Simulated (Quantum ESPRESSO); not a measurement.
## CaO (Lime): vibrational entropy S against temperature, fitted and tested on a withheld row

System: CaO (Lime), 1 Ca and 1 O in the cell, space group Fm-3m. Cell as run: a = 3.413, b = 3.413, c = 3.413 Å, angles 60.0, 60.0, 60.0°, 2 atoms. From the study “CaO (Lime): from the cell to the phonon bands”.

Method: DFT PBE, scalar-relativistic, plane waves, PseudoDojo norm-conserving pseudopotentials (Quantum ESPRESSO 7.5). Settings shared by all rows: cutoff 92 Ry, 8×8×8 k-mesh, fixed occupations, 4×4×4 q-mesh, acoustic sum rule “simple”, DOS mesh 16×16×16. These are harmonic frequencies at zero temperature: anharmonic shifts and linewidths and thermal expansion are left out.

Harmonic thermodynamic functions per atom, summed over the density of states scaled to three modes an atom; melting is ignored.

Computed values, one withheld:

```
temperature (K)  vibrational entropy S (J/mol-atom/K)
              0                                  0.00
             50                                  0.50
            100                                  3.78
            200                                 13.16
            300                                 21.18
            400                                 27.54
            500                                 32.72
            600                                 37.05
            700                                 40.76
            800                                 44.01
            900                                 46.89
           1000                                     ?
```

**Question.** Fit the rows given and predict the vibrational entropy S at temperature = 1000 K.

**Law.** At high temperature the harmonic entropy is S = 3R [ln(T/θ₀) + 1] + b/T², with kθ₀ the geometric mean of ħω, so S − 3R ln T is a straight line in 1/T² (3R = 24.943 J/(mol K), T in K). Only rows from 300 K up are used. In symbols, S − 3R ln T = c0 + c1 (10⁴/T²), with vibrational entropy S in J/mol-atom/K.

**Fit.** Least squares on 7 rows: the means are 0.0413953 for 10⁴/T² and -122.28 for S − 3R ln T; the sums about the means are Sxx = 0.00744136 and Sxy = 0.12774. So c1 = Sxy/Sxx = 17.1662 and c0 = -122.28 − c1 × 0.0413953 = -122.991.

```
temperature (K)    10⁴/T²  S − 3R ln T  computed     fit  computed − fit
            300   0.11111    -121.0917     21.18  21.188          -0.008
            400    0.0625    -121.9075     27.54  27.529           0.011
            500      0.04    -122.2935     32.72  32.709           0.011
            600  0.027778    -122.5112     37.05  37.047           0.003
            700  0.020408    -122.6462     40.76  40.766          -0.006
            800  0.015625    -122.7269     44.01  44.014          -0.004
            900  0.012346    -122.7849     46.89  46.896          -0.006
```

The intercept is 3R (1 − ln θ₀), so θ₀ = exp(1 − c0/3R) = 376 K, or 262 cm⁻¹.

**Prediction.** At temperature = 1000 K, 10⁴/T² = 0.01, the fit gives S − 3R ln T = -122.8193, so the law predicts 49.484 J/mol-atom/K. The computed value is 49.47 J/mol-atom/K, 0.014 below the prediction (under 0.1 % of it). The row lies beyond the fitted rows, so this is an extrapolation.

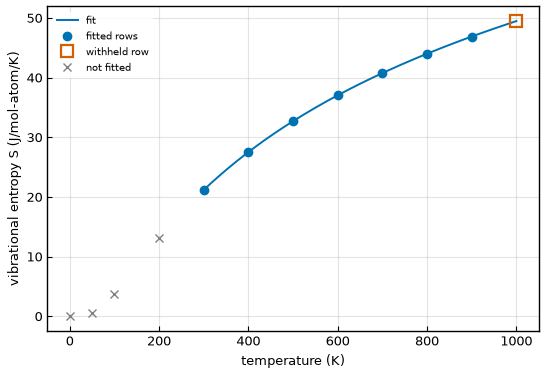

The rows, the fitted law and the withheld row.

Wall times in the study that this comes from, which may hold more runs than are used here (PBE, CaO, 2 atoms, k-mesh 8×8×8, cutoff 92 Ry), on shared hosts:

| program | run | q-mesh | hardware | wall time |
| --- | --- | --- | --- | --- |
| Quantum ESPRESSO's pw.x | SCF | – | 4 MPI ranks of Arm Neoverse V2 | 6.3 s |
| Quantum ESPRESSO's ph.x | phonons by linear response | 4×4×4 | 4 MPI ranks of Arm Neoverse V2 | 29 min |
| Quantum ESPRESSO's matdyn.x | phonon density of states | 4×4×4 | 1 thread of Arm Neoverse V2 | 4.4 s |

Each time is that of one step. Some steps read the files of earlier runs, which need not all be listed here.

[Host names and launcher messages were left out of these logs when they were recorded.]

[Logs are printed without paths, hosts, clocks, repeated set-up lines and the standing remarks that a program may print on its own settings, such as how far it seeks lower states.]

[Hosts, paths, dates, database ids (printed as entryN), source tags and the programs' standing remarks are cut or masked in the printed files.]
